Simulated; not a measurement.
# The substitutional impurity Sn_Zn in ZnS (F-43m) at charge +1, part 2 of 2

How does the lattice of ZnS (F-43m) respond to Sn_Zn at charge +1, and which states lie at the filling edge? The model is a cell of 54 host atoms with 1 Zn taken out and 1 Sn put in.

Plane-wave PAW DFT, r2SCAN; relaxation and single points of a defect supercell at fixed charge in a uniform background.

So far: Starting point; Geometry, r2SCAN.

## Step 2: Geometry, r2SCAN (continued)

Level of this step: plane-wave PAW DFT, r2SCAN; relaxation of all atoms of a defect supercell at fixed charge in a uniform background; PAW set soft_1.

Relaxation path:

```tsv
step	energy less that of the first step (eV)	largest force component (eV/Å)
1	0.0000	2.0976
2	-1.5328	0.4126
3	-1.6479	0.2864
4	-1.6928	0.0981
5	-1.6988	0.0329
6	-1.7013	0.0151
```

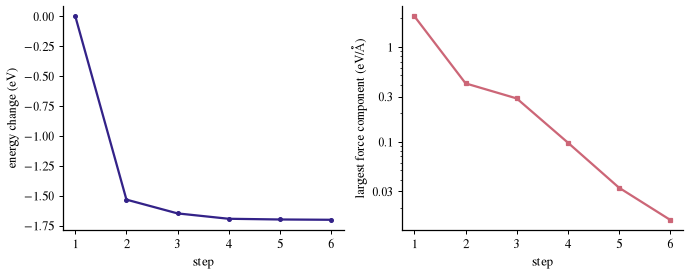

Energy and largest force along the relaxation.

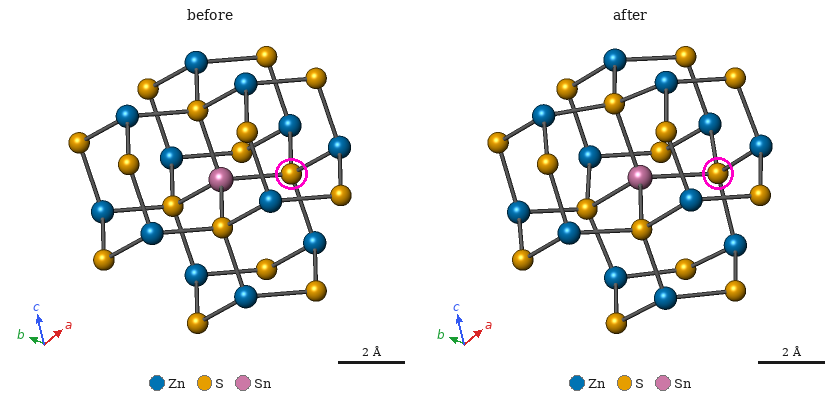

Before and after: the atoms that start within 5 Å of the centre. S40, which moves most, is ringed if it is among them.

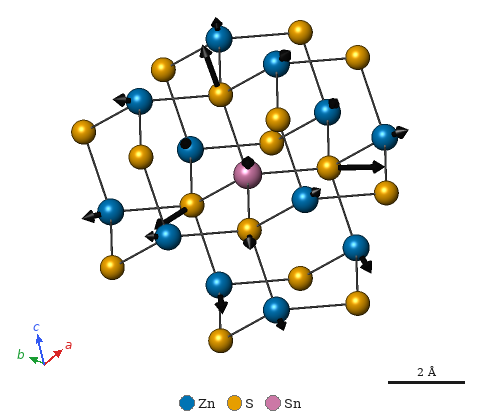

Displacements in the relaxation from the typed sites near the centre, exaggerated, the mean shift taken out; the longest in the cell stands for 0.24 Å.

The atoms that moved most (Å, from the sites as typed, ahead of the random displacement, the mean shift of all atoms taken out):

```tsv
atom	dx	dy	dz	length
S40	-0.156	0.131	0.131	0.241
S28	0.128	-0.152	0.127	0.236
S24	0.128	0.126	-0.150	0.234
S22	-0.060	-0.059	-0.059	0.102
Zn9	-0.071	-0.042	0.056	0.100
Zn51	-0.043	-0.071	0.055	0.099
Zn5	-0.070	0.056	-0.042	0.099
Zn35	0.055	-0.069	-0.043	0.098
```

The largest force component ends at 0.0151 eV/Å, within the tolerance of 0.02 eV/Å. The energy fell by 1.70 eV, counted from the randomly displaced start.

Neighbours of Sn47 at the end:

```tsv
atom	distance (Å)
S22	2.526
S24	2.541
S28	2.542
S40	2.544
Zn53	3.808
Zn43	3.810
Zn11	3.811
Zn5	3.901
Zn9	3.901
Zn37	3.902
Zn51	3.902
Zn35	3.903
Zn25	3.904
Zn45	3.933
Zn41	3.934
Zn29	3.935
```

## Step 3: Single point on the relaxed structure

The relaxed structure is kept and the sampling changed to a 2×2×2 shifted mesh. This run also reports how far each state near the gap is spread, and the spin density at the nuclei.

The sampling is now a 2×2×2 shifted mesh.

qp1_M1.point/input.yaml reads:

```yaml
crystal:
  checkpoint: "../qp1_M1.relax.run"
  host: checkpoint
total_charge: 1
basis:
  ecutwfc: 500
  xc_grid: 2
hamiltonian:
  xc: r2scan
  pseudopotentials: { kind: paw, paw: { folder: soft_1 } }
kpoints:
  mp_grid: { grid: [2, 2, 2], shift: [0.5, 0.5, 0.5] }
magnetization:
  spin_polarized: true
  initial_magnetization: 1
  spin_locking: { lock_magnetization: hard }
scf:
  occupations: { method: fermi_dirac, width: 0.01 }
  max_iter: 100
output:
  forces: true
  eigenvalues: true
  charged_corrections:
    epsilon: 6.09
    static_epsilon: 9.21
    defect_position: [0.666667, 0.333333, 0.666667]
  eigenstates: { localisation: true }
  populations: true
  efg: {}
  band_densities: [{ bands: [v1, v1] }, { bands: [c1, c1] }]
  write_density: true
  write_potential: true
  volumetric_format: npy
checkpoint:
  read: "../qp1_M1.relax.run"
  write: "../qp1_M1.point.run"
  compress: false
  write_wavefunctions: false
  write_every: 100000
```

Launch:

```console
dft run input.yaml --threads 4 --pin off --max-ram 15073MiB --backend cpu --events-out ev --progress --plain --runs-dir out
```

Numbers of over 12 decimals in the logs are rounded to 6 here.

Output:

```text
[...]
crystal.checkpoint: the structure is that of <dir>, a `relax` run, at its step 6: its result, under r2scan at a charge of 1 e; 54 atoms read, 0 with a starting moment; crystal.structure_sha256 for this input is
Sn: output.efg is read without spin–orbit coupling, which moves field gradients at and beside such atoms by some per cent and up to a factor of two; PAW files take it under magnetization.noncollinear and magnetization.spin_orbit
[...]
Crystal: 54 atoms, lattice volume = 1057.178 Å³
Basis set: ecut = 500 eV, 26813 PW (Γ), exchange–correlation on 180×180×180 points (8 copies of the dense FFT grid, shifted against one another)
Bands: 298, of which v1, the nominal top of the filled ones, is band 244 counted from 1 (243 counted from 0)
Symmetry: 1 space group operations
[...]
k-points: 4 of 8 (time reversal used)
[...]
Stability of the state it starts from, as read at its close in the collinear treatment: not read, because the mixer in use, unlike msr1, does not test its closes by its own steps (another_mixer); its run was given moments
Starting moments: Σ|m| = 1 μB on 54 of 54 sites; this step starts from the density that it was given
[...]
SCF iter  12: F=-117020.750403 eV  HF=-117020.750403 eV  |F-HF|=6.23e-9  |Δ(HF+E_count)|=   4.74e-9  Δρ=6.57e-7 (↑6.56e-7 ↓6.57e-7)  dr2=1.32e-8  dr2_τ=1.24e-10  dr2_m=9.54e-11  M=1.000 μB ∫|m|=1.177 μB  ethr=5.43e-12  ⟨swp⟩=8.5  Hψ=15501  notcnv=0
SCF 1 converged in 12 iterations: F = -117020.750403 eV  dr2 = 1.32e-8
[...]
this state was not tested for a lower state beside it, because the mixer in use, unlike msr1, does not test its closes by its own steps (another_mixer; see scf.mixing.algorithm and scf.lower_state_search)
SCF converged after 12 iterations
Magnetization: 1.0000 μB (244.0000 up, 243.0000 down)
Absolute magnetization: 1.1693 μB (∫|ρ↑−ρ↓|, with the PAW one-centre terms)
[...]
Per-site moments (μB) at R_I (Å): [(9.39112819261417e-6, 0.960617), (0.00827526, 0.949753), (1.4222262684558577e-5, 0.956609), [... 51 left out ...]
Free energy (F): -117020.750403 eV
[...]
Internal energy: -117020.750403 eV  (E = F + TS)
E sigma→0 (E₀):  -117020.750403 eV
Fermi energy:    7.472177 (↑ 8.158293, ↓ 6.653527) eV
[...]
--- Forces (eV/Å), atoms counted from 1 ---
  atom   1  Zn     0.02717565     0.02146875     0.03563142
  atom   2  S     -0.02894312    -0.02812214    -0.03333616
  [... 19 atoms left out ...]
  atom  22  S     -0.10861758    -0.11738384    -0.12737041
  [... 1 atom left out ...]
  atom  24  S      0.07878932     0.08445274    -0.08994832
  [... 3 atoms left out ...]
  atom  28  S      0.07241762    -0.08742726     0.07880876
  atom  29  Zn    -0.01232230     0.04205068     0.04518022
  [... 10 atoms left out ...]
  atom  40  S     -0.07020526     0.07510777     0.07899305
  atom  41  Zn     0.04397776    -0.00595725     0.04577834
  [... 1 atom left out ...]
  atom  43  Zn     0.01377825     0.01316198     0.01590873
  [... 1 atom left out ...]
  atom  45  Zn     0.03704751     0.04014282    -0.00255146
  [... 1 atom left out ...]
  atom  47  Sn    -0.02426456    -0.01245226    -0.00406630
  [... 5 atoms left out ...]
  atom  53  Zn     0.02128712     0.01534710     0.02211859
  [... 1 atom left out ...]
  max |Σ_I F_I| component: 1.29e-4 eV/Å
--- PAW observables at the nuclei: V_zz in 10²¹ V/m², potentials from the cell's mean, atoms counted from 1 ---
  [... 42 lines on atoms farther from the defect left out ...]
  atom  22  S  V_zz =    +4.628164   η = 0.0056   by run symmetry: allowed
            electrostatic potential = -1632.604956 V   contact ρ = 19867.877126 e/Å³   contact ρ_s (e/Å³): all electrons +1.186041, valence +1.139529
  [... 2 lines on atoms farther from the defect left out ...]
  atom  24  S  V_zz =    +3.666376   η = 0.0763   by run symmetry: allowed
[...]
atom  28  S  V_zz =    +3.646019   η = 0.0807   by run symmetry: allowed
[...]
atom  29  Zn V_zz =    +2.358845   η = 0.1721   by run symmetry: allowed
[...]
atom  40  S  V_zz =    +3.626344   η = 0.0724   by run symmetry: allowed
[...]
atom  41  Zn V_zz =    +2.347636   η = 0.1851   by run symmetry: allowed
[...]
atom  43  Zn V_zz =    +1.894505   η = 0.4006   by run symmetry: allowed
[...]
atom  45  Zn V_zz =    +2.289849   η = 0.1783   by run symmetry: allowed
[...]
atom  47  Sn V_zz =    +1.020450   η = 0.0466   by run symmetry: allowed
[...]
atom  53  Zn V_zz =    +1.833665   η = 0.4011   by run symmetry: allowed
[...]
--- Charged-cell corrections in eV (Makov–Payne, q = +1.000 e, ε = 6.090 of the electrons, 9.210 with the ions) ---
[...]
E_corr1          = +0.335193  (monopole, q²α_M/2εL)
  F Makov-Payne    = n/a  (the rows are of the electrons' constant alone; dft place-levels tells what screens the charge)
[...]
--- Band table (eV; the first three rows and the last of 8) ---
[...]
[... further k-points left out ...]
--- Löwdin populations: 54 sites ---
  site symbol       q [e]    m [muB]
     0     Zn     10.6704     0.0000
     1      S      7.1195     0.0077
  [... 19 atoms left out ...]
    21      S      6.8493     0.1175
  [... 1 atom left out ...]
    23      S      6.8558     0.1739
  [... 3 atoms left out ...]
    27      S      6.8561     0.1745
    28     Zn     10.6698     0.0005
  [... 10 atoms left out ...]
    39      S      6.8567     0.1765
    40     Zn     10.6698     0.0005
  [... 1 atom left out ...]
    42     Zn     10.6696    -0.0004
  [... 1 atom left out ...]
    44     Zn     10.6698     0.0005
  [... 1 atom left out ...]
    46     Sn     13.3784     0.3124
  [... 5 atoms left out ...]
    52     Zn     10.6696    -0.0005
  [... 1 atom left out ...]
  spilling = 0.010211 (of n_electrons = 487.000000)
--- Band densities, each state counted as filled ---
  window                                       electrons  max residual (eV)  cut levels
  bands: [v1, v1]                    1.000000 + 1.000000             2.9e-4           0
  bands: [c1, c1]                    1.000000 + 1.000000             2.7e-4           0
```

Run time: 8 min. Hardware: 4 threads of Arm Neoverse V1, shared host; peak memory 8.2 GiB.

Under r2SCAN at a 2×2×2 shifted mesh the largest force component on this structure is 0.13 eV/Å, so it isn't at rest in these settings.

States next to the filling edge at the first k-point, on the run's own zero (eigenstates.tsv). The participation number counts the atoms that a state is spread over, of 54; bands count from 0.

```tsv
spin	band	energy (eV)	occupation	participation	largest share on	share
down	237	5.082	1.00	35.7	S2	0.04
down	238	5.184	1.00	41.1	S14	0.04
down	239	5.265	1.00	42.4	S12	0.03
down	240	5.266	1.00	42.4	S44	0.03
down	241	5.688	1.00	40.2	S18	0.04
down	242	5.689	1.00	40.2	S50	0.04
down	243	7.612	0.00	7.1	Sn47	0.26
down	244	9.016	0.00	51.5	Zn3	0.02
down	245	9.504	0.00	14.6	Sn47	0.21
down	246	9.611	0.00	12.1	Sn47	0.24
down	247	9.612	0.00	12.2	Sn47	0.24
up	238	5.174	1.00	39.5	S14	0.05
up	239	5.251	1.00	41.8	S12	0.04
up	240	5.252	1.00	41.8	S32	0.04
up	241	5.675	1.00	39.3	S18	0.04
up	242	5.676	1.00	39.2	S50	0.04
up	243	7.043	1.00	6.7	Sn47	0.26
up	244	8.984	0.00	51.4	Sn47	0.03
up	245	9.329	0.00	10.5	Sn47	0.27
up	246	9.438	0.00	9.1	Sn47	0.29
up	247	9.441	0.00	9.2	Sn47	0.29
up	248	9.691	0.00	44.9	Zn11	0.03
```

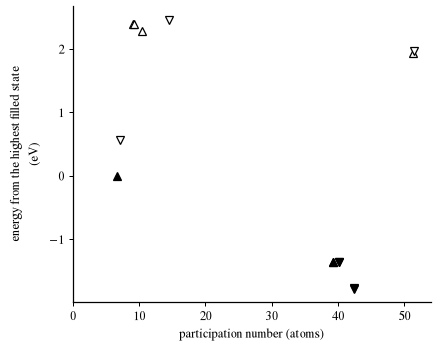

States next to the filling edge at the first k-point: energy against spread. Filled marks are occupied, open marks empty; triangles up and down are the spins.

Under r2SCAN at the first k-point of a 2×2×2 shifted mesh, the highest filled state is spin up, spread over 7 of 54 atoms, and the lowest empty one, 0.57 eV above it, is spin down, spread over 7 of 54 atoms.

Valence electrons by atom (Löwdin), nearest atoms first, with the excess over far atoms of the same element, which can also hold differences between inequivalent host sites (the log counts sites from 0):

```tsv
atom	distance from the centre (Å)	electrons	excess
Sn47	0.10	13.378	-
S22	2.43	6.849	-0.273
S24	2.57	6.856	-0.267
S28	2.57	6.856	-0.266
S40	2.58	6.857	-0.266
Zn45	3.85	10.670	-0.001
Zn29	3.85	10.670	-0.001
Zn41	3.86	10.670	-0.001
```

The largest moments in the atoms' spheres: Sn47 0.16, S40 0.13, S28 0.13, S24 0.13, S22 0.09, S16 0.01 μB.

Isotropic hyperfine couplings from the contact spin densities (Fermi contact term with core polarisation, no dipolar part), the largest:

```tsv
atom	isotope	distance from the centre (Å)	contact spin density (e/Å³)	A (MHz)
Sn47	119Sn	0.10	66.5	-16506.6
S40	33S	2.58	1.62	82.2
S28	33S	2.57	1.61	81.8
S24	33S	2.57	1.60	81.7
S22	33S	2.43	1.19	60.4
S16	33S	5.88	0.164	8.4
S2	33S	5.88	0.163	8.3
S32	33S	5.88	0.161	8.2
S4	33S	5.84	0.0908	4.6
S34	33S	5.84	0.0899	4.6
```

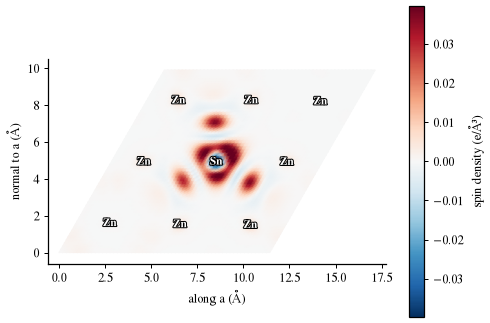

Spin density in the ac plane at fractional y = 0.333, through the centre, with atoms of Zn and Sn within 0.45 Å of it.

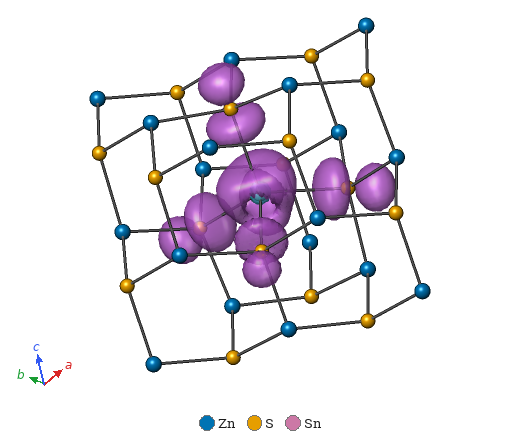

Surfaces of spin density = ±0.025 e/Å³, which hold about 50 % of the integral of its size. The two colours are the two signs. Atoms within 5.5 Å of the centre are drawn.

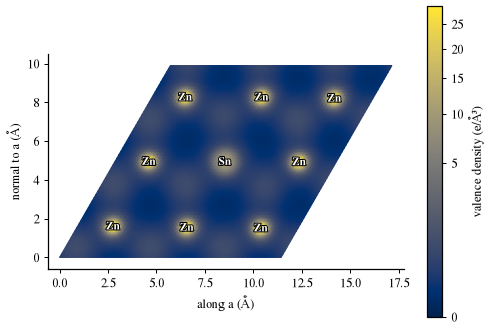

Valence density in the ac plane at fractional y = 0.333, through the centre, with atoms of Zn and Sn within 0.45 Å of it. It is the smooth field of the valence electrons, not physical close to the nuclei. The colour scale is stretched toward low values.

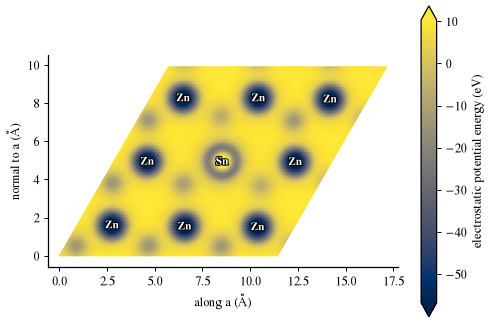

Electrostatic potential energy in the ac plane at fractional y = 0.333, through the centre, with atoms of Zn and Sn within 0.45 Å of it. With pseudopotentials it is smooth inside the atoms' cores, unlike the true potential.

From the caveats of place-levels on the r2SCAN run of this state at a 2×2×2 shifted mesh, each cut to its opening words:

- charge +1 (1 μB): its sublattices stand up to 0.0071 Å off the host's, which by the two runs' forces adds about +0.01 eV to its energy against the host's, and moves the band [...]
- charge +1 (1 μB): flagged: stability check not made

## Step 4: What came out

```yaml
charge: +1
total_moment: 1.00 μB, locked in the input
energy_gained_in_the_first_finished_relaxation_of_this_state_as_set_up: 1.70 eV, from the randomly displaced start
largest_displacement_from_the_ideal_sites: 0.24 Å
neighbours_of_sn47: S 2.53, S 2.54, S 2.54, S 2.54, Zn 3.81, Zn 3.81, Zn 3.81 Å
correction_by_place_levels_image_charge_and_alignment_r2scan: 0.37 eV
move_of_sn47_off_its_site: 0.09 Å
highest_filled_state_at_the_first_k_point: spin up, spread over 7 of 54 atoms
lowest_empty_state_at_the_first_k_point: 0.57 eV above it, spin down, spread over 7 of 54 atoms
largest_moment_in_an_atom_s_sphere: 0.16 μB on Sn47
largest_contact_hyperfine_coupling: -16507 MHz (119Sn, Sn47)
```

What this shows: At charge +1 the cell relaxes by 1.70 eV from its start (a figure that depends in part on that start) in its first finished relaxation; after the last one (r2SCAN) atoms stand up to 0.24 Å from the ideal sites; at the first k-point the highest filled state is spread over 7 of 54 atoms and the lowest empty one lies 0.57 eV above it. place-levels (r2SCAN) holds charge +1 at 1 μB, and puts (+2/+1) at 1.15 eV and (+1/0) at 1.54 eV above the valence top, with a gap of 2.70 eV. The energy fell by 1.701 eV from the randomly displaced start; against the sites as typed, S40 ends farthest off, by 0.24 Å, once the mean shift is taken out. Against a neutral run at the same places, place-levels reads the difference in charge as narrow (0.83 Å where it is widest against the cell, wide from 1.62 Å); the carrier so read can be that of either run. Limits: r2SCAN makes the gap too small and tends to spread out bound carriers; spin–orbit coupling, which can matter with heavy atoms, is left out; force components of up to 0.13 eV/Å remain in a run at the final settings.

[Logs are printed without paths, hosts, clocks, repeated set-up lines and the standing remarks that a program may print on its own settings, such as how far it seeks lower states.]

[Hosts, paths, dates, database ids (printed as entryN), source tags and the programs' standing remarks are cut or masked in the printed files.]

[A defect's name tells the site on which it was built; relaxed atoms can leave that site.]

[For some hosts the program warned that the k-mesh of the response run may be too coarse for force constants and the static dielectric constant; such warnings are not shown here.]
